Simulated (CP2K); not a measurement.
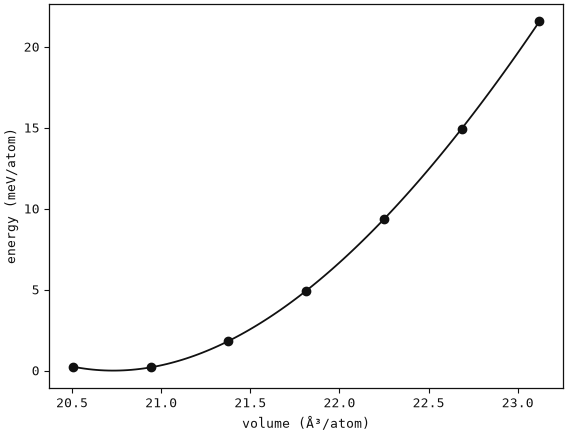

The picture above shows the energy against volume for NaCl, space group Fm-3m (No. 225).

The given structure:
```yaml
crystal:
  lattice:
    - [3.95140, 0.00000, 0.00000]
    - [1.97570, 3.42201, 0.00000]
    - [1.97570, 1.14067, 3.22631]
  atoms:
    - { symbol: Cl, position: [0.50000, 0.50000, 0.50000] }
    - { symbol: Na, position: [0.00000, 0.00000, 0.00000] }
```

Computed with CP2K 2026.2: DFT in Gaussian orbitals with a plane-wave density, no spin polarisation; energies at scaled volumes of the given cell, shape and fractions fixed, counted from the fit's minimum, third-order Birch-Murnaghan fit. Level: LDA.

```csv
setting,value
k mesh,8×8×8
occupations,Fermi–Dirac
smearing width,0.05 eV
potentials,GTH PADE with UZH TZVP basis
density cutoff,18370 eV
program settings,"ngrids 5, basis sets Cl TZVP-MOLOPT-PBE-GTH-q7, basis sets Na TZVP-MOLOPT-PBE-GTH-q9, cutoff ry 1350 Ry, rel cutoff ry 60 Ry"
```

From this curve and the settings, what does the calculation give for the pressure at the same points?

The pressure falls from 0.35 GPa at volume 20.50 Å³/atom to −2.61 GPa at 23.12 Å³/atom, and changes sign near 20.74 Å³/atom.

```
volume (Å³/atom)  pressure (GPa)
           20.50            0.35
           20.94           -0.30
           21.38           -0.88
           21.81           -1.39
           22.25           -1.85
           22.69           -2.25
           23.12           -2.61
```

Timing: the LDA equation of state behind this (2 atoms in its input) needed 1.9 min of wall time on one thread of Arm Neoverse V2. The host was shared, so the time is rough.
